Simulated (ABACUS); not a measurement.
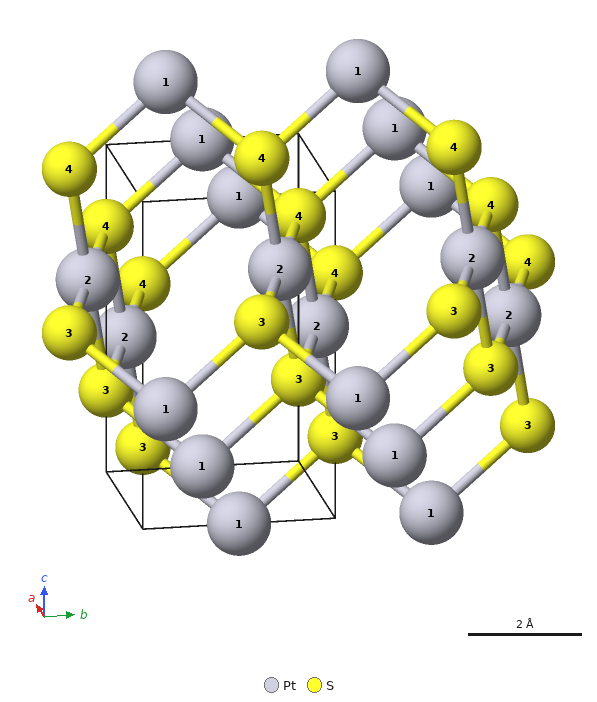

*The structure (ball-and-stick view of the cell of the calculation, repeated 2 × 2 × 1, seen at an oblique angle; atoms are numbered from 1 in the order of the input). An atom can appear more than once, as a periodic image.*

Near neighbours in the periodic cell (some may lie outside the picture): Pt has 4 S at 2.32 Å; S has 4 Pt at 2.32 Å.

Run report: PtS, band-structure run (part 1 of 2)

The run: band-structure run of PtS (P4₂/mmc, 4 atoms in the cell). Method and program: Kohn-Sham DFT of a periodic cell, LDA, GBRV ultrasoft 1.5 LDA, no spin polarisation (ABACUS 3.10.1).

The structure derives from a Materials Project entry. It belongs to a series of runs on one base structure; here: bands on the converged density.

The input:
```
INPUT_PARAMETERS
suffix              PtS
calculation         nscf
basis_type          pw
pseudo_dir          ./
symmetry            -1
dft_functional      pz
ecutwfc             40.0
pseudo_rcut         10
nspin               1
nbands              33
ks_solver           dav
smearing_method     fd
smearing_sigma      0.00367493
scf_thr             1e-08
scf_nmax            100
mixing_type         broyden
mixing_beta         0.7
ecutrho             320.0
init_chg            file
pw_diag_thr         1e-07
out_band            1
kpar                4
```

File STRU:
```
ATOMIC_SPECIES
Pt 195.0840 pt_lda_v1.4.uspp.F.UPF
S 32.0600 s_lda_v1.4.uspp.F.UPF

LATTICE_CONSTANT
1.8897261246

LATTICE_VECTORS
3.4944617300 0.0000000000 0.0000000000
0.0000000000 3.4944617300 0.0000000000
0.0000000000 0.0000000000 6.1162938900

ATOMIC_POSITIONS
Direct

Pt
0.0
2
0.0000000000 0.5000000000 0.0000000000 1 1 1
0.5000000000 0.0000000000 0.5000000000 1 1 1

S
0.0
2
0.0000000000 0.0000000000 0.2500000000 1 1 1
0.0000000000 0.0000000000 0.7500000000 1 1 1
```

File KPT:
```
K_POINTS
12
Line
0.00000000 0.00000000 0.00000000 10 // G
0.00000000 0.50000000 0.00000000 10 // X
0.50000000 0.50000000 0.00000000 10 // M
0.00000000 0.00000000 0.00000000 10 // G
0.00000000 0.00000000 0.50000000 10 // Z
0.00000000 0.50000000 0.50000000 10 // R
0.50000000 0.50000000 0.50000000 10 // A
0.00000000 0.00000000 0.50000000 1 // Z
0.00000000 0.50000000 0.00000000 10 // X
0.00000000 0.50000000 0.50000000 1 // R
0.50000000 0.50000000 0.00000000 10 // M
0.50000000 0.50000000 0.50000000 1 // A
```

Machine: 4 threads of Intel Xeon (Granite Rapids), 32 GiB of memory available, shared host.

Launched with:
```bash
OMP_NUM_THREADS=1 mpirun -np 4 abacus > log
```

Output:
```
ABACUS v3.10.1

               Atomic-orbital Based Ab-initio Computation at UStc

 ------------------------------------------------------------------------------------

 READING GENERAL INFORMATION
                           global_out_dir = OUT.PtS/
                           global_in_card = INPUT
                               pseudo_dir = ./
                              orbital_dir =
                                    DSIZE = 4
                                    GSIZE = 1

 READING UNITCELL INFORMATION
                                    ntype = 2
                  lattice constant (Bohr) = 1.88973
              lattice constant (Angstrom) = 1

 READING ATOM TYPE 1
                               atom label = Pt
                      L=0, number of zeta = 1
                      L=1, number of zeta = 1
                      L=2, number of zeta = 1
             number of atom for this type = 2

 READING ATOM TYPE 2
                               atom label = S
                      L=0, number of zeta = 1
                      L=1, number of zeta = 1
                      L=2, number of zeta = 1
             number of atom for this type = 2

                        TOTAL ATOM NUMBER = 4
DIRECT COORDINATES
    atom                   x                   y                   z     mag                  vx                  vy                  vz
taud_Pt1            0.0000000000        0.5000000000        0.0000000000  0.0000        0.0000000000        0.0000000000        0.0000000000
taud_Pt2            0.5000000000        0.0000000000        0.5000000000  0.0000        0.0000000000        0.0000000000        0.0000000000
taud_S1            0.0000000000        0.0000000000        0.2500000000  0.0000        0.0000000000        0.0000000000        0.0000000000
taud_S2            0.0000000000        0.0000000000        0.7500000000  0.0000        0.0000000000        0.0000000000        0.0000000000

                          Volume (Bohr^3) = 504.017
                             Volume (A^3) = 74.6876

 Lattice vectors: (Cartesian coordinate: in unit of a_0)
             +3.49446                  +0                  +0
                   +0            +3.49446                  +0
                   +0                  +0            +6.11629
 Reciprocal vectors: (Cartesian coordinate: in unit of 2 pi/a_0)
            +0.286167                  -0                  +0
                   -0           +0.286167                  -0
                   +0                  -0           +0.163498
 The esolver type has been set to : ksdft_pw

                PAO radial cut off (Bohr) = 10

 Read in pseudopotential file is pt_lda_v1.4.uspp.F.UPF
                     pseudopotential type = US
          exchange-correlation functional = PZ
                 nonlocal core correction = 1
                        valence electrons = 16
                                     lmax = 2
                           number of zeta = 4
                     number of projectors = 6
                           L of projector = 0
                           L of projector = 0
                           L of projector = 1
                           L of projector = 1
                           L of projector = 2
                           L of projector = 2
                PAO radial cut off (Bohr) = 10

 Read in pseudopotential file is s_lda_v1.4.uspp.F.UPF
                     pseudopotential type = US
          exchange-correlation functional = PZ
                 nonlocal core correction = 1
                        valence electrons = 6
                                     lmax = 2
                           number of zeta = 2
                     number of projectors = 6
                           L of projector = 0
                           L of projector = 0
                           L of projector = 1
                           L of projector = 1
                           L of projector = 2
                           L of projector = 2
     initial pseudo atomic orbital number = 32

 SETUP THE ELECTRONS NUMBER
            electron number of element Pt = 16
      total electron number of element Pt = 32
             electron number of element S = 6
       total electron number of element S = 12
            AUTOSET number of electrons:  = 44
                           occupied bands = 22
                                   NBANDS = 33
                                   NLOCAL = 36

%%%%%%%%%%%%%%%%%%%%%%%%%%%%%%%%%%%%%%%%%%%%%%%%%%%%%%%%%%%%%%%%%%%%%%%%%%%%%%%%%%%%%%%%%%%%%%%%%%%%%%%%%%
 Warning: the number of valence electrons in pseudopotential > 10 for Pt: [Xe] 4f14 5d9 6s1
 Pseudopotentials with additional electrons can yield (more) accurate outcomes, but may be less efficient.
 If you're confident that your chosen pseudopotential is appropriate, you can safely ignore this warning.
%%%%%%%%%%%%%%%%%%%%%%%%%%%%%%%%%%%%%%%%%%%%%%%%%%%%%%%%%%%%%%%%%%%%%%%%%%%%%%%%%%%%%%%%%%%%%%%%%%%%%%%%%%

 SETUP THE PLANE WAVE BASIS
 energy cutoff for charge/potential (unit:Ry) = 160
            fft grid for charge/potential = [ 27, 27, 48 ]
                        fft grid division = [ 1, 1, 1 ]
        big fft grid for charge/potential = [ 40, 40, 72 ]
                                     nbxx = 115200
                                     nrxx = 34992

 SETUP PLANE WAVES FOR CHARGE/POTENTIAL
                    number of plane waves = 17207
                         number of sticks = 553

 PARALLEL PW FOR CHARGE/POTENTIAL
     PROC   COLUMNS(POT)             PW
        1            553          17207
 --------------- sum -------------------
        1            553          17207
                            number of |g| = 1195
                                  max |g| = 14.4685
                                  min |g| = 0

 energy cutoff for dense charge/potential (unit:Ry) = 320
      fft grid for dense charge/potential = [ 40, 40, 72 ]
                                     nrxx = 115200

 SETUP PLANE WAVES FOR dense CHARGE/POTENTIAL
                    number of plane waves = 48709
                         number of sticks = 1109

 PARALLEL PW FOR dense CHARGE/POTENTIAL
     PROC   COLUMNS(POT)             PW
        1           1109          48709
 --------------- sum -------------------
        1           1109          48709
                            number of |g| = 3034
                                  max |g| = 28.9345
                                  min |g| = 0

----------- Double Check Mixing Parameters Begin ------------
mixing_type: broyden
mixing_beta: 0.7
mixing_gg0: 1
mixing_gg0_min: 0.1
mixing_ndim: 8
----------- Double Check Mixing Parameters End ------------

 SETUP K-POINTS
                                    nspin = 1
                                   nkstot = 93
K-POINTS DIRECT COORDINATES
 KPOINTS    DIRECT_X    DIRECT_Y    DIRECT_Z  WEIGHT
       1  0.00000000  0.00000000  0.00000000  1.0000
       2  0.00000000  0.05000000  0.00000000  1.0000
       3  0.00000000  0.10000000  0.00000000  1.0000
       4  0.00000000  0.15000000  0.00000000  1.0000
       5  0.00000000  0.20000000  0.00000000  1.0000
       6  0.00000000  0.25000000  0.00000000  1.0000
       7  0.00000000  0.30000000  0.00000000  1.0000
       8  0.00000000  0.35000000  0.00000000  1.0000
       9  0.00000000  0.40000000  0.00000000  1.0000
      10  0.00000000  0.45000000  0.00000000  1.0000
      11  0.00000000  0.50000000  0.00000000  1.0000
      12  0.05000000  0.50000000  0.00000000  1.0000
      13  0.10000000  0.50000000  0.00000000  1.0000
      14  0.15000000  0.50000000  0.00000000  1.0000
      15  0.20000000  0.50000000  0.00000000  1.0000
      16  0.25000000  0.50000000  0.00000000  1.0000
      17  0.30000000  0.50000000  0.00000000  1.0000
      18  0.35000000  0.50000000  0.00000000  1.0000
      19  0.40000000  0.50000000  0.00000000  1.0000
      20  0.45000000  0.50000000  0.00000000  1.0000
      21  0.50000000  0.50000000  0.00000000  1.0000
      22  0.45000000  0.45000000  0.00000000  1.0000
      23  0.40000000  0.40000000  0.00000000  1.0000
      24  0.35000000  0.35000000  0.00000000  1.0000
      25  0.30000000  0.30000000  0.00000000  1.0000
      26  0.25000000  0.25000000  0.00000000  1.0000
      27  0.20000000  0.20000000  0.00000000  1.0000
      28  0.15000000  0.15000000  0.00000000  1.0000
      29  0.10000000  0.10000000  0.00000000  1.0000
      30  0.05000000  0.05000000  0.00000000  1.0000
[... 63 further k points ...]

           k-point number in this process = 24
       minimum distributed K point number = 23

[... K-POINTS CARTESIAN COORDINATES: 24 rows ...]

[... K-POINTS DIRECT COORDINATES: 24 rows ...]

 SETUP PLANE WAVES FOR WAVE FUNCTIONS
     energy cutoff for wavefunc (unit:Ry) = 40
              fft grid for wave functions = [ 27, 27, 48 ]
                    number of plane waves = 2937
                         number of sticks = 177

 PARALLEL PW FOR WAVE FUNCTIONS
     PROC   COLUMNS(POT)             PW
        1            177           2937
 --------------- sum -------------------
        1            177           2937

 SETUP NONLOCAL PSEUDOPOTENTIALS IN PLANE WAVE BASIS
 Pt non-local projectors:
 projector 1 L=0
 projector 2 L=0
 projector 3 L=1
 projector 4 L=1
 projector 5 L=2
 projector 6 L=2
 S non-local projectors:
 projector 1 L=0
 projector 2 L=0
 projector 3 L=1
 projector 4 L=1
 projector 5 L=2
 projector 6 L=2
      TOTAL NUMBER OF NONLOCAL PROJECTORS = 72

 Init Non-Local PseudoPotential table :
 Init Non-Local-Pseudopotential done.

                                     npwx = 2177

 Make real space PAO into reciprocal space.
       max mesh points in Pseudopotential = 821
     dq(describe PAO in reciprocal space) = 0.01
                                    max q = 763

 number of pseudo atomic orbitals for Pt is 4
WARNING: norm of atomic wavefunction # 3 of atomic type Pt is 0.999989, renormalized
WARNING: norm of atomic wavefunction # 4 of atomic type Pt is 0.997841, renormalized

 number of pseudo atomic orbitals for S is 2
WARNING: norm of atomic wavefunction # 2 of atomic type S is 0.999996, renormalized

 -------------------------------------------
 NONSELF-CONSISTENT
 -------------------------------------------
                                 init_chg = file
 try to read charge from file
 Read in the charge density: OUT.PtS//PtS-CHARGE-DENSITY.restart
```
